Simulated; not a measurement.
# C₃H₄AlF: single points with varied inputs, part 2 of 2

Gaussian basis; the settings change from run to run. Earlier steps stand in the parts before.

**7. PBE0-DH/6-31G***

Options: high accuracy.

in.yaml reads:

```yaml
crystal:
  periodic: [false, false, false]
  atoms:
    - {symbol: F, position_ang: [0.821260, 1.103665, -1.886719]}
    - {symbol: C, position_ang: [0.933234, 0.031945, -1.017958]}
    - {symbol: C, position_ang: [-0.092256, 0.067732, 0.040244]}
    - {symbol: C, position_ang: [-0.321398, -0.800087, 1.074570]}
    - {symbol: Al, position_ang: [-1.530776, 0.596766, 1.089405]}
    - {symbol: H, position_ang: [1.938599, 0.064825, -0.582109]}
    - {symbol: H, position_ang: [0.843222, -0.884756, -1.612370]}
    - {symbol: H, position_ang: [0.230895, -1.708446, 1.314065]}
    - {symbol: H, position_ang: [-2.734379, 1.481955, 1.563671]}
basis:
  gaussian: {orbitals: "6-31G*"}
hamiltonian: {xc: {name: PBE0-DH}}
accuracy: high
output: {forces: true}
```

Started as:

```
$ dft run in.yaml --threads 2 --pin off --events-out ev --progress --plain --max-ram 4352MiB
```

The log of the run (excerpt; [...] marks lines left out):

```text
Functional definition: PBE0-DH
  name "PBE0-DH"
  cite "Brémond & Adamo, J. Chem. Phys. 135, 024106 (2011) doi:10.1063/1.3604569"
  cite "Perdew, Burke & Ernzerhof, Phys. Rev. Lett. 77, 3865 (1996) doi:10.1103/PhysRevLett.77.3865"
[...]
1967 factors; integrals over basis functions are off by at most 3.2e-9 eV
[...]
mean field -12473.45744845 eV, -458.3911064173 hartree, gradient 2.5e-8 eV, S^2 0.000000; 0 other end points of the search recorded, 0 dependent functions left out
9 core orbitals not correlated: weight in the atoms' cores, before any rotation towards them, 1.000 or more for the frozen orbitals, at most 0.000 for the correlated occupied ones
reference -12473.45745032 eV, -458.3911064862 hartree; 13, 13 occupied and 65, 65 virtual orbitals, 1967 factors
second order -20.33180079 eV of doubles, -0.00000000 eV of singles
[...]
Total energy: -12475.99892542 eV, -458.4845039734 hartree
Atom 0 at     0.821260     1.103665    -1.886719 Å, force    -0.026874    -0.162637     0.179311 eV/Å
Atom 1 at     0.933234     0.031945    -1.017958 Å, force     0.149334     0.127112    -0.275811 eV/Å
Atom 2 at    -0.092256     0.067732     0.040244 Å, force    -0.009466     0.063504    -0.048753 eV/Å
Atom 3 at    -0.321398    -0.800087     1.074570 Å, force     0.074375    -0.167899     0.075072 eV/Å
Atom 4 at    -1.530776     0.596766     1.089405 Å, force    -0.085468     0.084893     0.013120 eV/Å
Atom 5 at     1.938599     0.064825    -0.582109 Å, force    -0.074171    -0.037645    -0.023675 eV/Å
Atom 6 at     0.843222    -0.884756    -1.612370 Å, force     0.023381     0.046977     0.068100 eV/Å
Atom 7 at     0.230895    -1.708446     1.314065 Å, force    -0.023548     0.031347    -0.003568 eV/Å
Atom 8 at    -2.734379     1.481955     1.563671 Å, force    -0.027563     0.014348     0.016203 eV/Å
Dipole moment:    -0.083968    -0.189390     0.265186 e Å
```

Wall time 21 s (2 threads of Intel Xeon at 2.70GHz, shared host).

Largest force 0.338 eV/Å, dipole 1.62 D.

**8. SVWN5/6-31++G****

Changes to in.yaml since step 7:

```diff
@@ -13,5 +13,3 @@
 basis:
-  gaussian: {orbitals: "6-31G*"}
-hamiltonian: {xc: {name: PBE0-DH}}
-accuracy: high
-output: {forces: true}
+  gaussian: {orbitals: "6-31++G**"}
+hamiltonian: {xc: {name: SVWN5}}
```

The command is unchanged.

The log of the run:

```text
Functional definition: SVWN5
  name "SVWN5"
  cite "Dirac, Proc. Camb. Phil. Soc. 26, 376 (1930) doi:10.1017/S0305004100016108"
  cite "Slater, Phys. Rev. 81, 385 (1951) doi:10.1103/PhysRev.81.385"
  cite "Vosko, Wilk & Nusair, Can. J. Phys. 58, 1200 (1980) doi:10.1139/p80-159"
  exchange = slater_x
  correlation = vwn5_c
1197 factors; their error is unknown
mean field evaluation 1: about -12395.5571 eV, gradient 7.7e1 eV
mean field evaluation 2: about -12286.4972 eV, gradient 1.7e2 eV
mean field evaluation 4: about -12411.3158 eV, gradient 1.9e1 eV
mean field evaluation 8: about -12412.2627 eV, gradient 4.7e-1 eV
mean field evaluation 16: about -12412.1792 eV, gradient 1.4e-4 eV
mean field -12412.17921310 eV, -456.1391728043 hartree, gradient 2.3e-5 eV, S^2 0.000000; 0 other end points of the search recorded, 0 dependent functions left out
reference -12412.17928827 eV, -456.1391755667 hartree; 22, 22 occupied and 101, 101 virtual orbitals, 1197 factors
Total energy: -12412.17928827 eV, -456.1391755667 hartree
```

Wall time 2.2 s (2 threads of Intel Xeon at 2.70GHz, shared host).

**9. CAM-B3LYP/pcseg-2**

This run has charge -1, multiplicity 2, D3(BJ) with three-body dispersion, the search for lower states set to full.

Changes to in.yaml since step 8:

```diff
@@ -13,3 +13,7 @@
 basis:
-  gaussian: {orbitals: "6-31++G**"}
-hamiltonian: {xc: {name: SVWN5}}
+  gaussian: {orbitals: pcseg-2}
+total_charge: -1
+magnetization: {spin_polarized: true, initial_magnetization: 1}
+hamiltonian: {xc: {name: CAM-B3LYP}, dispersion: d3bjatm}
+scf: {lower_state_search: full}
+output: {forces: true}
```

Same command.

The log of the run (excerpt; [...] marks lines left out):

```text
Functional definition: CAM-B3LYP
  name "CAM-B3LYP"
  cite "Yanai, Tew & Handy, Chem. Phys. Lett. 393, 51 (2004) doi:10.1016/j.cplett.2004.06.011"
  cite "Iikura, Tsuneda, Yanai & Hirao, J. Chem. Phys. 115, 3540 (2001) doi:10.1063/1.1383587"
  cite "Becke, Phys. Rev. A 38, 3098 (1988) doi:10.1103/PhysRevA.38.3098"
  cite "Lee, Yang & Parr, Phys. Rev. B 37, 785 (1988) doi:10.1103/PhysRevB.37.785"
  cite "Vosko, Wilk & Nusair, Can. J. Phys. 58, 1200 (1980) doi:10.1139/p80-159"
[...]
  # Exact exchange under (alpha + beta erf(omega r))/r, Becke's under what is left of 1/r.
[...]
1106 factors; their error is unknown
283 factors; integrals over basis functions are off by at most 1.8e-5 eV
[...]
mean field -12487.36035484 eV, -458.9020288034 hartree, gradient 1.4e-5 eV, S^2 0.753394; 10 other end points of the search recorded, 0 dependent functions left out
[...]
Total energy: -12487.49826833 eV, -458.9070970307 hartree
Atom 0 at     0.821260     1.103665    -1.886719 Å, force     0.098108     0.403809    -0.476912 eV/Å
Atom 1 at     0.933234     0.031945    -1.017958 Å, force    -0.094742    -0.630238     0.682851 eV/Å
Atom 2 at    -0.092256     0.067732     0.040244 Å, force     0.399397    -0.877093     0.370264 eV/Å
Atom 3 at    -0.321398    -0.800087     1.074570 Å, force     0.654642     0.107272    -0.795896 eV/Å
Atom 4 at    -1.530776     0.596766     1.089405 Å, force    -1.223734     0.864768     0.519503 eV/Å
Atom 5 at     1.938599     0.064825    -0.582109 Å, force     0.012415     0.073092    -0.100027 eV/Å
Atom 6 at     0.843222    -0.884756    -1.612370 Å, force     0.026401     0.084571    -0.086670 eV/Å
Atom 7 at     0.230895    -1.708446     1.314065 Å, force     0.100712    -0.009238    -0.098508 eV/Å
Atom 8 at    -2.734379     1.481955     1.563671 Å, force     0.026800    -0.016943    -0.014606 eV/Å
Dipole moment:     1.083653    -0.489631    -0.707346 e Å
```

It took 64 s on 2 threads of Intel Xeon at 2.70GHz, shared host; peak memory 0.95 GiB.

Largest force 1.586 eV/Å, ⟨S²⟩ 0.753.

**10. wB97/def2-mTZVP**

Options: the search for lower states set to light.

Changes to in.yaml since step 9:

```diff
@@ -13,7 +13,5 @@
 basis:
-  gaussian: {orbitals: pcseg-2}
-total_charge: -1
-magnetization: {spin_polarized: true, initial_magnetization: 1}
-hamiltonian: {xc: {name: CAM-B3LYP}, dispersion: d3bjatm}
-scf: {lower_state_search: full}
+  gaussian: {orbitals: def2-mTZVP}
+hamiltonian: {xc: {name: wB97}}
+scf: {lower_state_search: light}
 output: {forces: true}
```

Launched as before.

The log of the run (excerpt; [...] marks lines left out):

```text
Functional definition: wB97
  name "wB97"
  cite "Chai & Head-Gordon, J. Chem. Phys. 128, 084106 (2008) doi:10.1063/1.2834918"
  cite "Becke, J. Chem. Phys. 107, 8554 (1997) doi:10.1063/1.475007"
[...]
  # The coefficients of nought are those of the uniform gas.
[...]
      + integral(e_c_pw_opposite_spin*poly(b97_u_opposite, 1, cos1, cos2, cos3, cos4))
1102 factors; their error is unknown
350 factors; integrals over basis functions are off by at most 1.4e-5 eV
[...]
mean field -12488.19283426 eV, -458.9326218579 hartree, gradient 5.5e-5 eV, S^2 0.000000; 0 other end points of the search recorded, 0 dependent functions left out
[...]
reference -12488.19282281 eV, -458.9326214372 hartree; 22, 22 occupied and 88, 88 virtual orbitals, 1102 factors
Total energy: -12488.19282281 eV, -458.9326214372 hartree
Atom 0 at     0.821260     1.103665    -1.886719 Å, force    -0.058876     0.453514    -0.354997 eV/Å
Atom 1 at     0.933234     0.031945    -1.017958 Å, force     0.294304    -0.501559     0.149616 eV/Å
Atom 2 at    -0.092256     0.067732     0.040244 Å, force    -0.321346     0.094454     0.255387 eV/Å
Atom 3 at    -0.321398    -0.800087     1.074570 Å, force    -0.066163     0.063532     0.013403 eV/Å
Atom 4 at    -1.530776     0.596766     1.089405 Å, force     0.060251    -0.028792    -0.038523 eV/Å
Atom 5 at     1.938599     0.064825    -0.582109 Å, force    -0.000718    -0.000661    -0.001551 eV/Å
Atom 6 at     0.843222    -0.884756    -1.612370 Å, force     0.000942     0.000836     0.000040 eV/Å
Atom 7 at     0.230895    -1.708446     1.314065 Å, force     0.029334    -0.029772    -0.004114 eV/Å
Atom 8 at    -2.734379     1.481955     1.563671 Å, force     0.062273    -0.051552    -0.019262 eV/Å
Dipole moment:    -0.156254    -0.176964     0.331117 e Å
```

Wall time 7.5 s (2 threads of Intel Xeon at 2.70GHz, shared host).

Largest force 0.600 eV/Å, dipole 1.95 D.

**11. All runs side by side**

```csv
level,charge,multiplicity,geometry,functions,energy (eV),time
B2GP-PLYP/ANO-RCC-VTZP,0,1,"relaxed, point charge",210,-12496.507,51 s
MP2/STO-3G,0,1,relaxed,33,-12291.258,0.41 s
SPW92/6-31G,0,1,relaxed,57,-12409.164,4.1 s
wB97/def2-mTZVP,0,1,relaxed,110,-12488.189,7.5 s
B3LYP5/cc-pVTZ,0,1,scaled,210,-12483.944,3.5 s
PBE0-DH/6-31G*,0,1,relaxed,87,-12475.999,21 s
SVWN5/6-31++G**,0,1,relaxed,123,-12412.179,2.2 s
CAM-B3LYP/pcseg-2,-1,2,relaxed,210,-12487.498,64 s
wB97/def2-mTZVP,0,1,relaxed,110,-12488.193,7.5 s
```

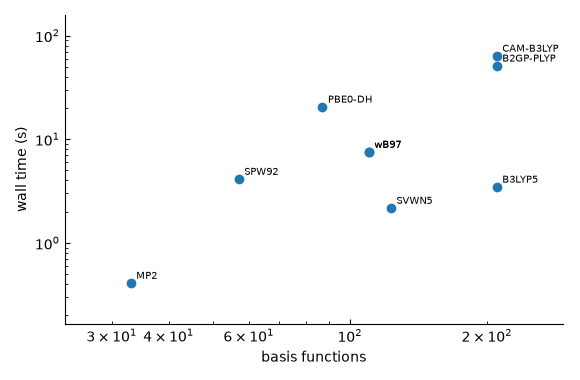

Wall time against the number of basis functions (shared host).

**12. What came out**

The summary covers parts 1 to 2.

| quantity | value |
| --- | --- |
| runs | 9 |
| quickest | MP2/STO-3G, 0.41 s |
| slowest | CAM-B3LYP/pcseg-2, 64 s |
| spread of total energies, same state and geometry | 196.9 eV |
| dipole, same state and geometry | 1.62 to 1.95 D |

In words: Run time spans a factor of 155, from MP2/STO-3G to CAM-B3LYP/pcseg-2. The jobs differ in tasks and options as well as level. Total energies at one charge and spin differ by 197 eV between levels, so only differences within one level mean anything. At the PBE0-D4/def2-TZVP geometry and in the same state, runs without warnings or point charges leave forces up to 1.50 eV/Å (SPW92/6-31G), against 6.8 eV/Å where the atoms were moved. At that geometry and state the dipole changes by 21 % between the lowest and highest value.
